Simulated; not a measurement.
# Atomic motion in the optical modes of PtS₂

PtS₂ in the trigonal space group P3̄m1. The arrows show how the atoms move in three of the vibrations at the zone centre; half a period later all arrows turn round. Modes computed with PBEsol+D3(BJ) by linear response (a plane-wave cutoff of 420 eV and 15 × 15 × 12 k-points), at the computed lattice constants.

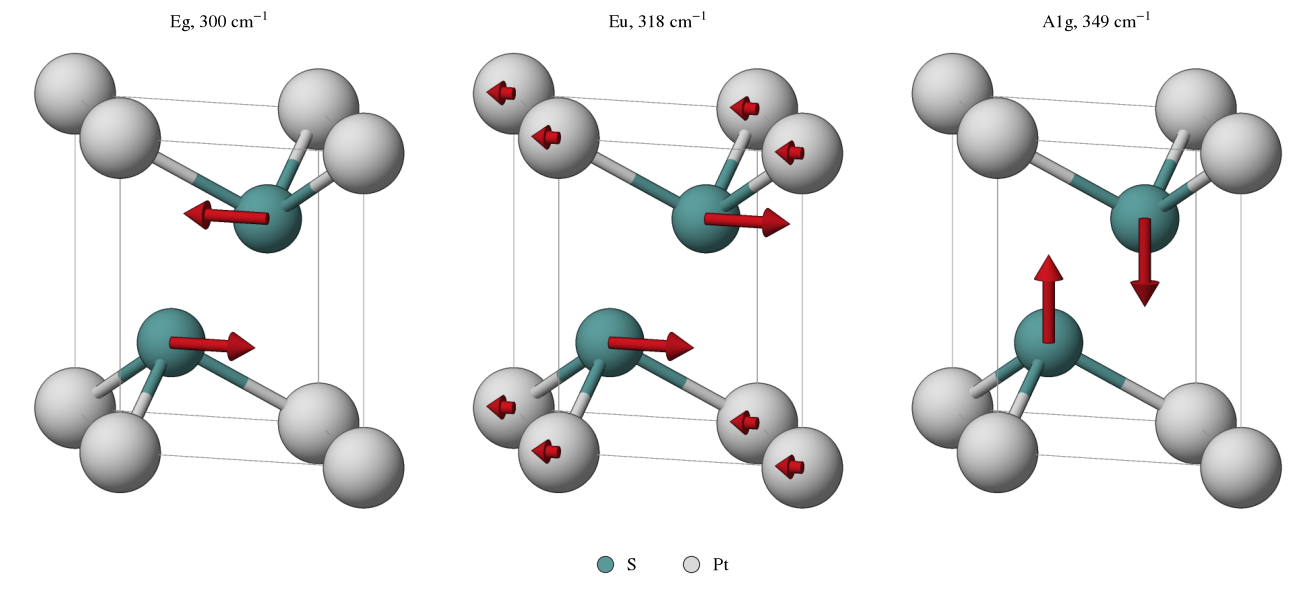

The Eg mode at 300 cm⁻¹ is twofold, so the motion can also point elsewhere; in it only S atoms move. The Eu mode at 318 cm⁻¹ is twofold, so the motion can also point elsewhere; in it S has 75 % of the kinetic energy. The A1g mode at 349 cm⁻¹: the Pt atom stays at rest and the S atoms move.

The run (DFPT phonons, PBEsol+D3(BJ), PtS2, 3 atoms, k-mesh 15×15×12, cutoff 420 eV) took 37 s on 4 threads of Intel Xeon Platinum 8581C at 2.10GHz (Emerald Rapids), shared host.
